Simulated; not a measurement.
# Molecular dynamics, with input and output: CH₃BF₂Se (part 1 of 2)

CH₃BF₂Se, computed with RKS BLYP-d4/def2-SVP.

The geometry comes from this level: PBE0-D4/def2-TZVP. Figures and captions count atoms from 1; the log counts them from 0 in places.

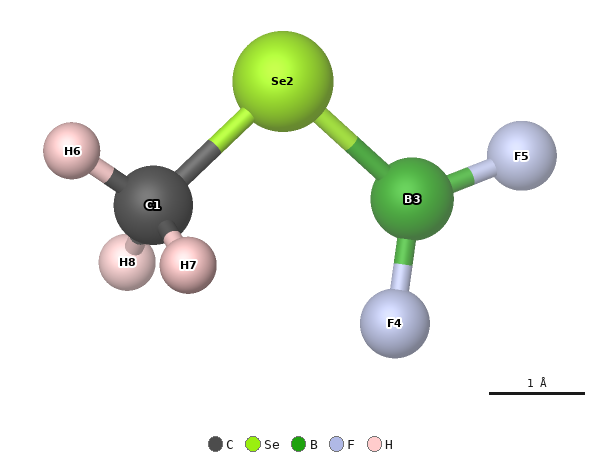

Figure 1. The starting structure (ball-and-stick view, seen at a tilt; atoms are numbered from 1 in the order of the input).

## Input
```yaml
crystal:
  periodic: [false, false, false]
  atoms:
    - {symbol: C, position_ang: [-0.945572, -0.383427, 0.808775]}
    - {symbol: Se, position_ang: [-0.630696, 1.021872, -0.509536]}
    - {symbol: B, position_ang: [1.155809, 0.510248, -1.036771]}
    - {symbol: F, position_ang: [1.772835, -0.533238, -0.511609]}
    - {symbol: F, position_ang: [1.797284, 1.213010, -1.950368]}
    - {symbol: H, position_ang: [-1.954679, -0.228632, 1.185175]}
    - {symbol: H, position_ang: [-0.229931, -0.297447, 1.622144]}
    - {symbol: H, position_ang: [-0.872852, -1.359387, 0.336291]}
basis:
  gaussian: {orbitals: def2-SVP}
hamiltonian: {xc: {name: BLYP}, dispersion: d4}
md: {timestep: 0.5 fs, n_steps: 20, ensemble: nve, temperature: 700, initial_velocities: maxwell_boltzmann, seed: 85}
```

Hardware: 4 threads of Arm Neoverse V1, 23 GiB of memory available, shared host.

Command:
```bash
dft run in.yaml --threads 4 --pin off --events-out ev --progress --plain --max-ram 10444MiB
```

## Log
```
Functional definition: BLYP
  name "BLYP"
  cite "Becke, Phys. Rev. A 38, 3098 (1988) doi:10.1103/PhysRevA.38.3098"
  cite "Lee, Yang & Parr, Phys. Rev. B 37, 785 (1988) doi:10.1103/PhysRevB.37.785"
  parameter beta = 0.0042
  parameter a = 0.04918
  parameter b = 0.132
  parameter c = 0.2533
  parameter d = 0.349
  exchange = b88_x(beta = beta)
  correlation = lyp_c(a = a, b = b, c = c, d = d)
1128 factors; their error is unknown
mean field evaluation 1: about -72527.7048 eV, gradient 6.2e1 eV
mean field evaluation 2: about -72511.8456 eV, gradient 1.0e2 eV
mean field evaluation 4: about -72535.5231 eV, gradient 6.0e0 eV
mean field evaluation 8: about -72535.5938 eV, gradient 1.5e-1 eV
mean field evaluation 16: about -72535.4656 eV, gradient 2.0e-4 eV
mean field -72535.46562087 eV, -2665.6291952623 hartree, gradient 4.6e-5 eV, S^2 0.000000; 0 other end points of the search recorded, 0 dependent functions left out
the calculation of the forces begins
reference -72535.46591247 eV, -2665.6292059785 hartree; 33, 33 occupied and 70, 70 virtual orbitals, 1128 factors
md step     0: t =     0.00 fs  T =   700.0 K  F+E_penalty+E_count = -72535.82912123 eV  E_kin = 0.542892 eV  conserved = -72535.28622924 eV  (27 SCF iters)
these checks for a lower state are left out or cut short: starts, cluster_reference, orbital_swaps, neighbouring_geometries, increment
1128 factors; their error is unknown
mean field -72535.46047200 eV, -2665.6290060452 hartree, gradient 1.1e-5 eV, S^2 0.000000; 0 other end points of the search recorded, 0 dependent functions left out
[... from here on the field's lines of each further geometry are left out, up to the last ...]
md step     1: t =     0.50 fs  T =   693.0 K  F+E_penalty+E_count = -72535.82359496 eV  E_kin = 0.537491 eV  conserved = -72535.28610389 eV  (31 SCF iters, 3 dispersion substeps)
md step     2: t =     1.00 fs  T =   672.9 K  F+E_penalty+E_count = -72535.80766563 eV  E_kin = 0.521842 eV  conserved = -72535.28582376 eV  (31 SCF iters, 3 dispersion substeps)
md step     3: t =     1.50 fs  T =   644.8 K  F+E_penalty+E_count = -72535.78559674 eV  E_kin = 0.500079 eV  conserved = -72535.28551794 eV  (31 SCF iters, 3 dispersion substeps)
md step     4: t =     2.00 fs  T =   614.8 K  F+E_penalty+E_count = -72535.76210189 eV  E_kin = 0.476803 eV  conserved = -72535.28529935 eV  (31 SCF iters, 3 dispersion substeps)
md step     5: t =     2.50 fs  T =   587.2 K  F+E_penalty+E_count = -72535.74061963 eV  E_kin = 0.455406 eV  conserved = -72535.28521355 eV  (30 SCF iters, 3 dispersion substeps)
md step     6: t =     3.00 fs  T =   563.9 K  F+E_penalty+E_count = -72535.72257345 eV  E_kin = 0.437338 eV  conserved = -72535.28523518 eV  (31 SCF iters, 3 dispersion substeps)
md step     7: t =     3.50 fs  T =   544.6 K  F+E_penalty+E_count = -72535.70769905 eV  E_kin = 0.422395 eV  conserved = -72535.28530396 eV  (31 SCF iters, 3 dispersion substeps)
md step     8: t =     4.00 fs  T =   528.1 K  F+E_penalty+E_count = -72535.69493327 eV  E_kin = 0.409566 eV  conserved = -72535.28536706 eV  (31 SCF iters, 3 dispersion substeps)
md step     9: t =     4.50 fs  T =   513.0 K  F+E_penalty+E_count = -72535.68322778 eV  E_kin = 0.397825 eV  conserved = -72535.28540278 eV  (31 SCF iters, 3 dispersion substeps)
md step    10: t =     5.00 fs  T =   498.4 K  F+E_penalty+E_count = -72535.67192413 eV  E_kin = 0.386508 eV  conserved = -72535.28541658 eV  (31 SCF iters, 3 dispersion substeps)
md step    11: t =     5.50 fs  T =   483.9 K  F+E_penalty+E_count = -72535.66072776 eV  E_kin = 0.375307 eV  conserved = -72535.28542095 eV  (30 SCF iters, 3 dispersion substeps)
md step    12: t =     6.00 fs  T =   469.5 K  F+E_penalty+E_count = -72535.64956268 eV  E_kin = 0.364147 eV  conserved = -72535.28541566 eV  (31 SCF iters, 3 dispersion substeps)
md step    13: t =     6.50 fs  T =   455.4 K  F+E_penalty+E_count = -72535.63858754 eV  E_kin = 0.353204 eV  conserved = -72535.28538320 eV  (30 SCF iters, 3 dispersion substeps)
md step    14: t =     7.00 fs  T =   442.4 K  F+E_penalty+E_count = -72535.62844573 eV  E_kin = 0.343145 eV  conserved = -72535.28530113 eV  (31 SCF iters, 3 dispersion substeps)
md step    15: t =     7.50 fs  T =   432.4 K  F+E_penalty+E_count = -72535.62054389 eV  E_kin = 0.335372 eV  conserved = -72535.28517232 eV  (31 SCF iters, 3 dispersion substeps)
md step    16: t =     8.00 fs  T =   427.9 K  F+E_penalty+E_count = -72535.61693897 eV  E_kin = 0.331892 eV  conserved = -72535.28504744 eV  (30 SCF iters, 3 dispersion substeps)
md step    17: t =     8.50 fs  T =   431.3 K  F+E_penalty+E_count = -72535.61952273 eV  E_kin = 0.334508 eV  conserved = -72535.28501508 eV  (29 SCF iters, 3 dispersion substeps)
md step    18: t =     9.00 fs  T =   443.0 K  F+E_penalty+E_count = -72535.62869136 eV  E_kin = 0.343545 eV  conserved = -72535.28514680 eV  (31 SCF iters, 3 dispersion substeps)
md step    19: t =     9.50 fs  T =   460.2 K  F+E_penalty+E_count = -72535.64231870 eV  E_kin = 0.356888 eV  conserved = -72535.28543082 eV  (30 SCF iters, 3 dispersion substeps)
the calculation of the forces begins
reference -72535.30031275 eV, -2665.6231203012 hartree; 33, 33 occupied and 70, 70 virtual orbitals, 1128 factors
1128 factors; their error is unknown
mean field evaluation 192: about -72535.3000 eV, gradient 9.0e-3 eV
mean field -72535.30001477 eV, -2665.6231093505 hartree, gradient 1.1e-5 eV, S^2 0.000000; 1 other end points of the search recorded, 0 dependent functions left out
the calculation of the forces begins
reference -72535.30031275 eV, -2665.6231203012 hartree; 33, 33 occupied and 70, 70 virtual orbitals, 1128 factors
md step    20: t =    10.00 fs  T =   477.4 K  F+E_penalty+E_count = -72535.65597899 eV  E_kin = 0.370223 eV  conserved = -72535.28575580 eV  (29 SCF iters, 3 dispersion substeps)
```

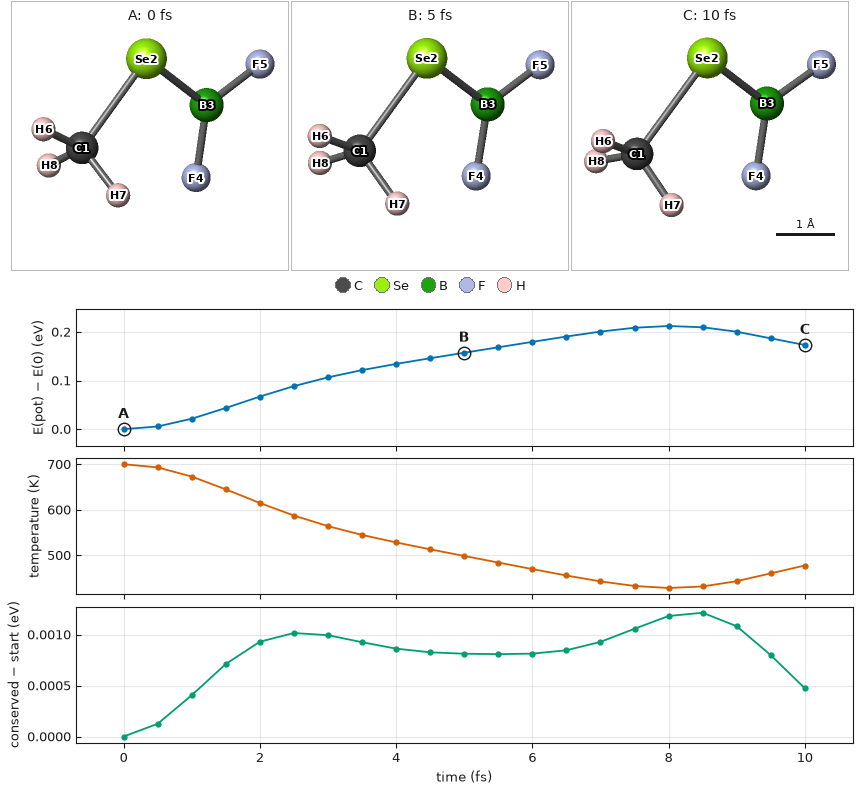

Figure 2. Frames of the molecular dynamics (ball-and-stick, seen at a tilt) above the curves, on which the letters mark them. The trajectory kept here has 21 frames over 10 fs. The temperature starts at 700 K, ranges from 428 to 700 K and averages 457 K over the second half. The potential energy ends 0.173 eV above its first value. The conserved quantity stays within 0.0012 eV. After an unweighted best fit of the last frame on the first, the root-mean-square displacement is 0.14 Å.

```
Total energy: -72535.65627697 eV, -2665.6362017450 hartree
Atom 0 at    -0.991881    -0.471690     0.926051 Å, force    -0.742155     0.445077    -1.571284 eV/Å
Atom 1 at    -0.619274     1.028722    -0.526652 Å, force    -1.114891    -0.383903     1.010587 eV/Å
Atom 2 at     1.157286     0.517941    -1.074586 Å, force    -0.850302     0.247019     0.554284 eV/Å
Atom 3 at     1.739025    -0.499336    -0.504124 Å, force     0.900105    -1.370237     0.558850 eV/Å
Atom 4 at     1.820587     1.220997    -1.953248 Å, force     0.583586     0.693915    -0.997232 eV/Å
Atom 5 at    -1.941986    -0.267096     1.460459 Å, force     0.240936     0.397881    -0.129202 eV/Å
Atom 6 at    -0.152417    -0.570152     1.580349 Å, force     0.952071     0.156699     0.773414 eV/Å
Atom 7 at    -1.123933    -1.405215     0.365029 Å, force     0.030649    -0.186452    -0.199415 eV/Å
Dipole moment:    -0.192536    -0.186013     0.225193 e Å
```

## Trajectory as extended XYZ (Å, eV, eV/Å), 21 frames, from step=0 to step=20
```
8
Properties=species:S:1:pos:R:3:forces:R:3 step=0 time_fs=0.0 energy=-72535.82912 temperature=700.0
C    -0.9456   -0.3834    0.8088   -0.0123  -0.0251   0.0235
Se   -0.6307    1.0219   -0.5095   -0.3305   0.6376  -0.3479
B     1.1558    0.5102   -1.0368   -0.2347   0.0700   0.0686
F     1.7728   -0.5332   -0.5116    0.3269  -0.6228   0.3359
F     1.7973    1.2130   -1.9504    0.3566   0.4337  -0.5434
H    -1.9547   -0.2286    1.1852   -0.5114   0.0449   0.2207
H    -0.2299   -0.2974    1.6221    0.3670   0.0016   0.4496
H    -0.8729   -1.3594    0.3363    0.0384  -0.5398  -0.2069
8
Properties=species:S:1:pos:R:3:forces:R:3 step=1 time_fs=0.5 energy=-72535.82359 temperature=693.0
C    -0.9493   -0.3875    0.8145    0.5796   0.1042   0.2094
Se   -0.6300    1.0222   -0.5105   -0.3630   0.5512  -0.2573
B     1.1589    0.5106   -1.0405   -0.4901   0.0561   0.2285
F     1.7701   -0.5300   -0.5120    0.4258  -0.7576   0.3892
F     1.7973    1.2121   -1.9488    0.4865   0.5667  -0.7267
H    -1.9490   -0.2392    1.1949   -0.7648   0.1656   0.3427
H    -0.2138   -0.3115    1.6298    0.0358  -0.0256   0.1002
H    -0.8906   -1.3588    0.3392    0.0903  -0.6606  -0.2860
8
Properties=species:S:1:pos:R:3:forces:R:3 step=2 time_fs=1.0 energy=-72535.80767 temperature=672.9
C    -0.9529   -0.3915    0.8202    1.1027   0.1752   0.3630
Se   -0.6292    1.0225   -0.5114   -0.3964   0.4680  -0.1686
B     1.1620    0.5111   -1.0441   -0.7390   0.0379   0.3876
F     1.7675   -0.5268   -0.5123    0.5212  -0.8882   0.4414
F     1.7973    1.2112   -1.9473    0.6158   0.6998  -0.9090
H    -1.9452   -0.2495    1.2055   -0.9541   0.2725   0.4441
H    -0.1975   -0.3255    1.6378   -0.2856  -0.0444  -0.2244
H    -0.9082   -1.3599    0.3415    0.1354  -0.7207  -0.3341
8
Properties=species:S:1:pos:R:3:forces:R:3 step=3 time_fs=1.5 energy=-72535.78560 temperature=644.8
C    -0.9562   -0.3954    0.8260    1.5019   0.1827   0.4708
Se   -0.6285    1.0228   -0.5123   -0.4303   0.3885  -0.0817
B     1.1648    0.5115   -1.0477   -0.9773   0.0167   0.5430
F     1.7650   -0.5237   -0.5125    0.6120  -1.0133   0.4918
F     1.7974    1.2105   -1.9459    0.7423   0.8305  -1.0872
H    -1.9437   -0.2590    1.2171   -1.0497   0.3598   0.5102
H    -0.1819   -0.3397    1.6452   -0.5724  -0.0533  -0.5009
H    -0.9254   -1.3627    0.3429    0.1736  -0.7116  -0.3459
8
Properties=species:S:1:pos:R:3:forces:R:3 step=4 time_fs=2.0 energy=-72535.76210 temperature=614.8
C    -0.9593   -0.3994    0.8320    1.7427   0.1300   0.5311
Se   -0.6278    1.0232   -0.5132   -0.4645   0.3128   0.0030
B     1.1675    0.5119   -1.0512   -1.2011  -0.0058   0.6914
F     1.7625   -0.5208   -0.5127    0.6974  -1.1315   0.5397
F     1.7976    1.2098   -1.9446    0.8632   0.9561  -1.2576
H    -1.9447   -0.2677    1.2300   -1.0339   0.4241   0.5304
H    -0.1677   -0.3540    1.6514   -0.8091  -0.0521  -0.7175
H    -0.9422   -1.3671    0.3436    0.2054  -0.6337  -0.3205
8
Properties=species:S:1:pos:R:3:forces:R:3 step=5 time_fs=2.5 energy=-72535.74062 temperature=587.2
C    -0.9620   -0.4033    0.8380    1.8146   0.0278   0.5481
Se   -0.6271    1.0235   -0.5142   -0.4988   0.2414   0.0854
B     1.1698    0.5123   -1.0545   -1.4066  -0.0279   0.8295
F     1.7601   -0.5180   -0.5128    0.7764  -1.2416   0.5847
F     1.7979    1.2093   -1.9435    0.9759   1.0734  -1.4164
H    -1.9482   -0.2754    1.2441   -0.9059   0.4651   0.5007
H    -0.1554   -0.3685    1.6559   -0.9875  -0.0421  -0.8702
H    -0.9586   -1.3731    0.3434    0.2320  -0.4960  -0.2617
```

Time and hardware: the run behind this (8 atoms in its input) took 20 s of wall time on 4 threads of Arm Neoverse V1. The machine was shared, so the time is rough. The program was a development build.
